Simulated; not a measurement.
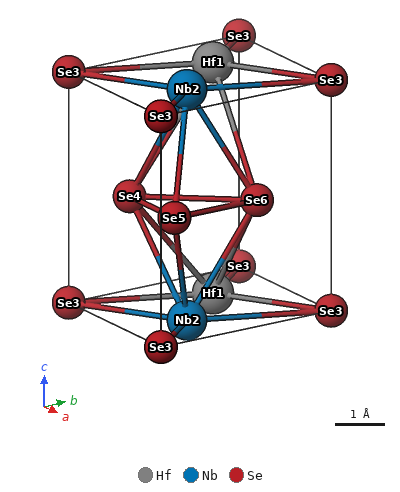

Fig. 1: The structure as given in the input (ball-and-stick view of the cell of the calculation, seen at an oblique angle; atoms are numbered from 1 in the order of the input).

Single-point calculation of HfNbSe4

The run: single-point calculation of HfNbSe4 (6 atoms in the cell). Method and program: DFT, PBE, plane waves, PAW, no spin polarisation.

The structure was made by a generator, so it may or may not be a known phase. Figures and captions count atoms from 1; the log counts them from 0 in places.

### Log
```
Engine: dft, x86_64-unknown-linux-gnu
Pseudopotentials: kind: paw
Pseudopotential: Hf, paw, valence charge 26, recommended cutoff 420 eV (normal), Hf.paw
Pseudopotential: Nb, paw, valence charge 13, recommended cutoff 420 eV (normal), Nb.paw
Pseudopotential: Se, paw, valence charge 16, recommended cutoff 420 eV (normal), Se.paw
Functional definition: PBE
  parameter kappa = 0.804
  parameter beta = 0.06672455060314922
  exchange = pbe_x(kappa = kappa, mu = beta*pi^2/3)
  correlation = pbe_c(beta = beta)
Crystal: 6 atoms, lattice volume = 126.709 Å³
Basis set: ecut = 420 eV, 2471 PW (Γ), exchange–correlation on 80×80×72 points (8 copies of the dense FFT grid, shifted against one another)
Bands: 62, of which v1, the nominal top of the filled ones, is band 52 counted from 1 (51 counted from 0)
Symmetry: 12 space group operations
Space group: P-6m2 (ITA 187), of the structure as read, at distance tolerance 5.0e-5 Å
k-points: 95 of 1152 (time reversal used)
Non-local potential: Hf, projectors of the file, l = 0: 3, l = 1: 2, l = 2: 2, l = 3: 3
Non-local potential: Nb, projectors of the file, l = 0: 3, l = 1: 2, l = 2: 2, l = 3: 1
Non-local potential: Se, projectors of the file, l = 0: 2, l = 1: 2, l = 2: 3, l = 3: 1
PAW form: soft (Blöchl's): semilocal exchange-correlation on the pseudo side does not see the compensation charge
PAW one-centre angular grid: Hf, 590 points (default); XC on 64 Gauss nodes
PAW one-centre angular grid: Nb, 590 points (default); XC on 64 Gauss nodes
PAW one-centre angular grid: Se, 590 points (default); XC on 64 Gauss nodes
Initial density: superposition of atomic densities (neutral atoms: chi_scale 0, normalization atom), corrected by the library's trained network
Initial wavefunctions: pseudopotential atomic-orbital guess
Functional: x = pbe(κ = 0.804, μ = 0.2195149727645171), c = pbe(β = 0.06672455060314922)
SCF iter   1: F=—  HF=-42147.266324 eV  |F-HF|=—  |Δ(HF+E_count)|=         —  Δρ=8.39e-3  dr2=2.79e-1  ethr=1.77e-3  ⟨swp⟩=5.6  Hψ=19239  notcnv=0
SCF iter   2: F=—  HF=-42147.500852 eV  |F-HF|=—  |Δ(HF+E_count)|=   2.35e-1  Δρ=2.42e-2  dr2=2.69e0  ethr=2.71e-4  ⟨swp⟩=2.2  Hψ=9117  notcnv=0  defer=306  recentre
SCF iter   3: F=—  HF=-42147.237314 eV  |F-HF|=—  |Δ(HF+E_count)|=   2.64e-1  Δρ=4.20e-3  dr2=5.02e-2  ethr=2.71e-4  ⟨swp⟩=2.2  Hψ=8452  notcnv=0  defer=297
SCF iter   4: F=—  HF=-42147.233854 eV  |F-HF|=—  |Δ(HF+E_count)|=   3.46e-3  Δρ=2.25e-3  dr2=1.26e-2  ethr=4.87e-5  ⟨swp⟩=1.6  Hψ=6501  notcnv=0  defer=161
SCF iter   5: F=—  HF=-42147.233222 eV  |F-HF|=—  |Δ(HF+E_count)|=   6.33e-4  Δρ=9.62e-4  dr2=1.88e-3  ethr=1.23e-5  ⟨swp⟩=2.0  Hψ=6554  notcnv=0  defer=145
SCF iter   6: F=—  HF=-42147.233272 eV  |F-HF|=—  |Δ(HF+E_count)|=   5.03e-5  Δρ=4.81e-4  dr2=7.34e-4  ethr=1.83e-6  ⟨swp⟩=1.9  Hψ=7023  notcnv=0  defer=116
SCF iter   7: F=—  HF=-42147.233233 eV  |F-HF|=—  |Δ(HF+E_count)|=   3.91e-5  Δρ=2.02e-4  dr2=1.17e-4  ethr=7.13e-7  ⟨swp⟩=1.4  Hψ=5707  notcnv=0  defer=106
SCF iter   8: F=—  HF=-42147.233230 eV  |F-HF|=—  |Δ(HF+E_count)|=   2.58e-6  Δρ=5.82e-5  dr2=9.75e-6  ethr=1.14e-7  ⟨swp⟩=1.9  Hψ=5925  notcnv=0  defer=106
SCF iter   9: F=—  HF=-42147.233242 eV  |F-HF|=—  |Δ(HF+E_count)|=   1.20e-5  Δρ=1.92e-5  dr2=8.29e-7  ethr=9.47e-9  ⟨swp⟩=2.0  Hψ=6263  notcnv=0  defer=100
SCF iter  10: F=—  HF=-42147.233242 eV  |F-HF|=—  |Δ(HF+E_count)|=   4.30e-8  Δρ=9.42e-6  dr2=2.68e-7  ethr=8.04e-10  ⟨swp⟩=2.0  Hψ=6718  notcnv=0  defer=100
SCF iter  11: F=-42147.233242 eV  HF=-42147.233242 eV  |F-HF|=6.69e-10  |Δ(HF+E_count)|=   2.32e-8  Δρ=2.11e-6  dr2=4.11e-9  ethr=9.71e-11  ⟨swp⟩=7.7  Hψ=20431  notcnv=0
SCF 1 converged in 11 iterations: F = -42147.233242 eV  dr2 = 4.11e-9
  greatest PAW one-centre occupation: 1.000 electrons in one spin orbital (limit 2), on the Se atom at site 3 (counted from 0), in its partial waves of l = 2
```

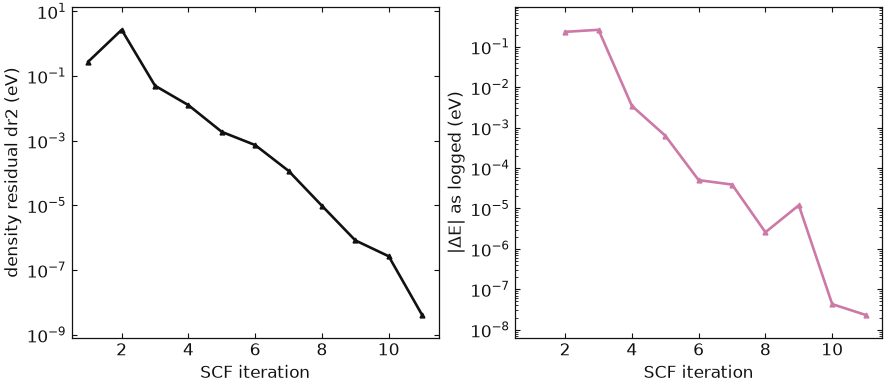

Fig. 2: Convergence of the self-consistent field: density residual dr2 and size of the energy change against the SCF iteration. The residual comes down, with one marked jump up, by a factor of about 10, at step 2.

```
SCF converged after 11 iterations
Free energy (F): -42147.233242 eV
Harris-Foulkes:  -42147.233242 eV  (|F-HF|=6.69e-10)
Internal energy: -42147.201124 eV  (E = F + TS)
E sigma→0 (E₀):  -42147.217183 eV
Entropy (-TS):   -0.032118 eV (-5.353 meV/atom)
Fermi energy:    13.870813 eV
--- Per-component energies (eV) ---
  E_band       = -1519.440489
  E_kinetic    = 1282.791014
  E_local      = -15062.324669  (includes V_loc(G=0)·N_el)
  E_nonlocal   = -3500.857663
  E_hartree    = 7220.177613
  E_xc         = -889.430583
  E_vxc        = -868.065941  (∫ρ·V_xc dr)
  E_paw        = -17647.492353  (= ΣΔE_a)
  E_vpaw       = 2188.665630  (= ΣTr[D̂ρ^β])
  E_aug_tail   = -0.002380  (compensation charges beyond the density's cutoff)
  E_ewald      = -13550.062104
  E_smearing   = -0.032118  (= −TS)
  E_closure    = 0.000000  (closes the sum)
  Σ components = -42147.233242   (vs F -42147.233242, Δ=0.00e0)
--- Forces (eV/Å), atoms counted from 1 ---
  atom   1  Hf    -0.00000000     0.00000000     0.00000000
  atom   2  Nb     0.00000000    -0.00000000     0.00000000
  atom   3  Se     0.00000000     0.00000000     0.00000000
  atom   4  Se    -0.00067467    -0.00038952     0.00000000
  atom   5  Se     0.00067467    -0.00038952     0.00000000
  atom   6  Se     0.00000000     0.00077904     0.00000000
  max |Σ_I F_I| component: 6.74e-17 eV/Å
--- Stress (GPa, compression-positive) ---
        0.010708       0.000000       0.000000
        0.000000       0.010708       0.000000
        0.000000       0.000000      -0.023047
  P = ⅓ Tr σ = -0.0005 GPa (-0.005 kbar)
--- Band table (eV; the first three rows and the last of 95) ---
  k-point 0: bands = ["-49.7095", "-41.3343", "-35.0386", "-35.0257", "-35.0257", "-35.0032", "-35.0032", "-34.9972", "-34.9855", "-34.9855", "-34.9845", "-34.9474", "-34.9433", "-34.9433", "-34.9393", "-34.9393", "-34.9389", "-34.3381", "-34.3381", "-34.2709", "-34.2709", "-34.2474", "-18.5698", "-18.1334", "-18.1334", "-17.5910", "-17.2933", "-17.2933", "-2.7299", "0.2300", "0.2450", "0.2450", "0.3048", "0.3048", "0.4334", "0.4490", "0.9215", "1.2849", "1.2849", "6.1917", "7.2906", "8.0450", "8.0450", "10.2463", "10.2463", "10.7168", "10.7168", "11.3387", "13.2280", "13.3835", "13.8286", "13.8286", "14.0262", "14.0262", "15.4620", "16.1358", "16.2963", "16.2963", "16.8364", "16.8364", "17.4512", "17.4512"]
  k-point 1: bands = ["-49.7095", "-41.3343", "-35.0386", "-35.0257", "-35.0257", "-35.0032", "-35.0032", "-34.9972", "-34.9855", "-34.9855", "-34.9845", "-34.9475", "-34.9433", "-34.9433", "-34.9393", "-34.9393", "-34.9389", "-34.3381", "-34.3381", "-34.2709", "-34.2709", "-34.2474", "-18.5702", "-18.1334", "-18.1334", "-17.5928", "-17.2932", "-17.2932", "-2.6709", "0.2299", "0.2451", "0.2451", "0.3043", "0.3043", "0.4308", "0.4490", "0.8386", "1.2862", "1.2862", "5.8713", "7.7860", "8.0210", "8.0210", "9.8573", "9.8573", "11.1344", "11.1344", "11.4094", "12.8292", "13.5046", "13.8245", "13.8245", "14.2789", "14.2789", "15.4717", "16.1050", "16.1050", "16.5523", "16.8845", "16.8845", "17.4406", "17.4406"]
  k-point 2: bands = ["-49.7095", "-41.3342", "-35.0386", "-35.0257", "-35.0257", "-35.0032", "-35.0032", "-34.9971", "-34.9855", "-34.9855", "-34.9845", "-34.9475", "-34.9433", "-34.9433", "-34.9393", "-34.9393", "-34.9389", "-34.3381", "-34.3381", "-34.2709", "-34.2709", "-34.2474", "-18.5711", "-18.1332", "-18.1332", "-17.5972", "-17.2928", "-17.2928", "-2.5140", "0.2296", "0.2453", "0.2453", "0.3033", "0.3033", "0.4124", "0.4490", "0.6247", "1.2891", "1.2891", "5.5730", "8.0029", "8.0029", "8.3777", "9.3007", "9.3007", "11.6582", "11.8179", "11.8179", "12.5045", "13.7224", "13.8825", "13.8825", "14.7702", "14.7702", "15.4953", "15.6900", "15.6900", "16.6940", "16.9433", "16.9433", "17.3029", "17.3029"]
  k-point 94: bands = ["-49.7094", "-41.3343", "-35.0292", "-35.0220", "-35.0198", "-35.0083", "-35.0045", "-34.9959", "-34.9931", "-34.9892", "-34.9852", "-34.9451", "-34.9435", "-34.9423", "-34.9419", "-34.9404", "-34.9401", "-34.3381", "-34.3381", "-34.2709", "-34.2709", "-34.2474", "-18.5714", "-18.1432", "-18.1164", "-17.6041", "-17.3114", "-17.2827", "-1.2307", "-0.7390", "0.2239", "0.2291", "0.2453", "0.3053", "0.3054", "0.3550", "0.4467", "0.4485", "1.0409", "7.2977", "8.1989", "8.3940", "9.0143", "9.3910", "11.1825", "11.2205", "11.8984", "11.9400", "12.7679", "12.8423", "13.0190", "13.2071", "13.5189", "13.9321", "14.9500", "15.1829", "15.2384", "15.5658", "16.0704", "16.9731", "17.5939", "18.0956"]
```

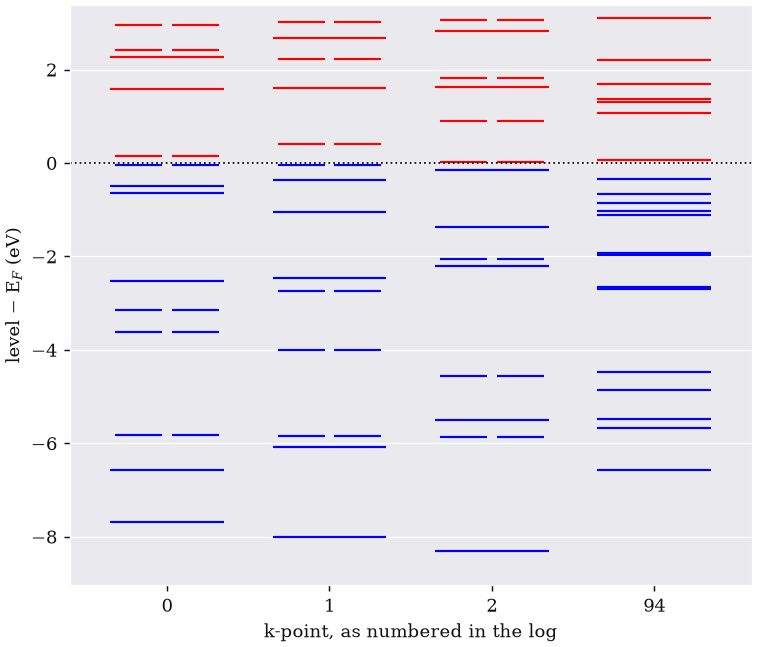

Fig. 3: Kohn–Sham levels near the Fermi level (dotted) at the few k-points that the log prints; levels within 0.02 eV of each other stand side by side. The system is metallic on the full mesh.

The run was set up as follows.

### Input file
```yaml
crystal:
  lattice:
    - [5.4966894828, 0.0, 0.0]
    - [-2.7483447414, 4.7602727288, 0.0]
    - [0.0, 0.0, 4.842554207]
  atoms:
    - { symbol: Hf, position: [0.3333333333, 0.6666666667, 0.0] }
    - { symbol: Nb, position: [0.6666666667, 0.3333333333, 0.0] }
    - { symbol: Se, position: [0.0, 0.0, 0.0] }
    - { symbol: Se, position: [0.3430014182, 0.1715007091, 0.5] }
    - { symbol: Se, position: [0.8284992909, 0.1715007091, 0.5] }
    - { symbol: Se, position: [0.8284992909, 0.6569985818, 0.5] }
basis:
  ecutwfc: 420
kpoints:
  mp_grid: { grid: [12, 12, 8] }
hamiltonian:
  xc: pbe
scf:
  occupations: { method: gaussian, width: 0.1 }
  mixing: { preconditioner: none }
output:
  forces: true
  eigenvalues: true
  stress: true
```

Command:
```bash
dft run input.yaml --threads 1 --pin off --max-ram 2560MiB --backend cpu --events-out ev --progress --plain --runs-dir out
```

### Results in brief

| quantity | value |
| --- | --- |
| outcome | converged |
| space group (tolerance 0.01 Å) | P-6m2 (187) |
| electrons treated | 103 |
| free energy | −42147.2332 eV |
| Fermi energy | 13.871 eV |
| gap on the k-point mesh | none (metallic) |
| pressure | 0.00 GPa |
| largest force (length of the vector) | 0.001 eV/Å |
| hardware | 1 thread of Intel Xeon @ 2.70GHz, 189 GiB of memory available, shared host |
| wall time | 66 s |
| peak memory | 0.78 GiB |

### Notes

Settings chosen away from the usual ones: scf.mixing.preconditioner set to none. Spin–orbit coupling is left out, which matters for Hf.
